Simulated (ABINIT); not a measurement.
# Electron bands of SnF₄

SnF₄ (space group I4/mmm, No. 139), with a = 4.050 Å and c = 7.930 Å. These bands were taken from a PBEsol calculation by ABINIT (a plane-wave cutoff of 1034 eV). Dots are the computed points. Zero is the top of the valence band.

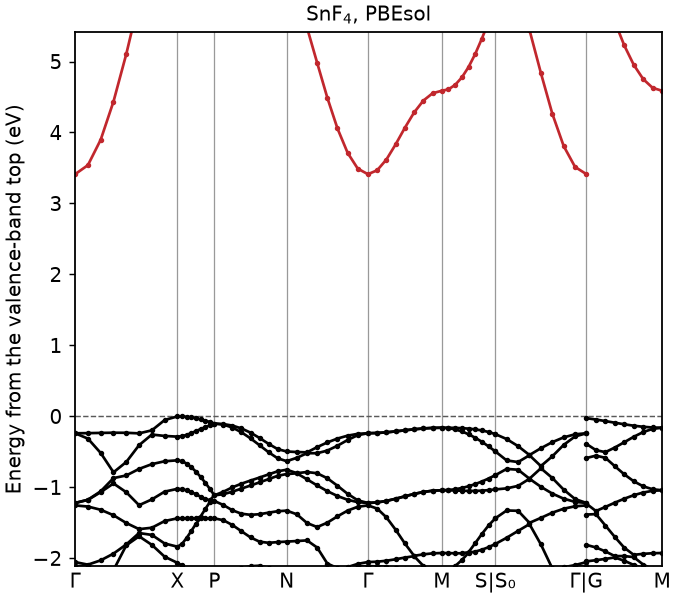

**Where on the path is the highest filled state?** At X.

**Where does the lowest empty state lie?** At Γ.

**Is the gap on this path direct, and how large is it?** Indirect, 3.41 eV; the smallest vertical gap is 3.65 eV.

PBEsol as a rule gives too small a gap, so the measured one is probably larger. Spin–orbit coupling is left out; with Sn in the crystal it would split and shift some of these bands, gaps included.

Wall times in the study that this comes from, which may hold more runs than are used here (ABINIT, PBEsol, SnF4, 5 atoms, cutoff 38 Ha), all on 8 MPI ranks of Arm Neoverse N1, shared host:

| run | k-mesh | wall time |
| --- | --- | --- |
| SCF | 8×8×8 | 2.3 min |
| bands | – | 67 s |

Each time is that of one step. Some steps read the files of earlier runs, which need not all be listed here.
